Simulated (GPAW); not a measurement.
# ZnAg: near-edge structure at the Ag L₃ edge

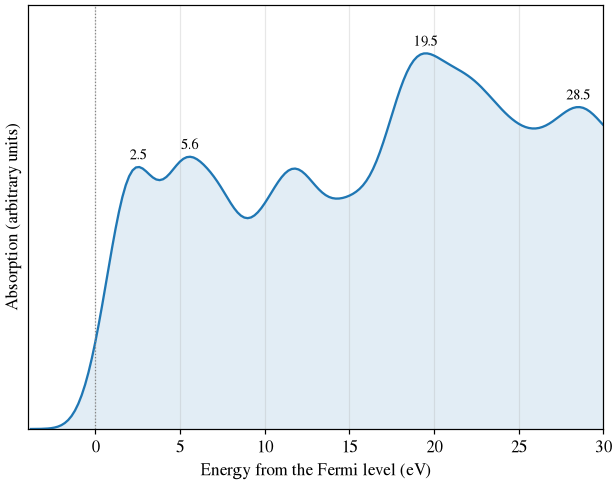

ZnAg, cubic, space group Pm3̄m (No. 221), a = 3.156 Å. Nearest to the absorbing atom are eight Zn at 2.73 Å and six Ag at 3.16 Å. GPAW gave the spectrum, with LDA and dipole transitions into the empty bands. One of the 18 atoms of the repeated cell carries a core hole, and the excited electron sits in the lowest empty state. Each line is drawn as a Gaussian of 2.4 eV full width that widens to 3.5 eV at 25 eV.

An L₃ edge shows transitions from the 2p level into empty d and, weakly, s states on the absorbing atom. The curve peaks 19.5 eV above the Fermi level, with others at 2.5 eV, 5.6 eV, 11.8 eV and 28.5 eV (70 %, 72 %, 69 % and 86 % of its height). The L₂ edge, which follows at higher energy, isn't included. The cell is small for a core hole: its images are 7.1 Å away.

Unless a measurement is named, the values are calculated.

What the underlying runs cost (GPAW, LDA, ZnAg, cutoff 430 eV), all on 4 MPI ranks of Arm Neoverse V2, shared host:

| run | atoms | k-mesh | spectrum's k-mesh | empty bands | core hole | wall time |
| --- | --- | --- | --- | --- | --- | --- |
| SCF | 2 | 8×8×8 | – | – | – | 5.3 s |
| core-level spectrum | 18 | 3×3×3 | 3×3×3 | 171 | XCH | 2.9 min |
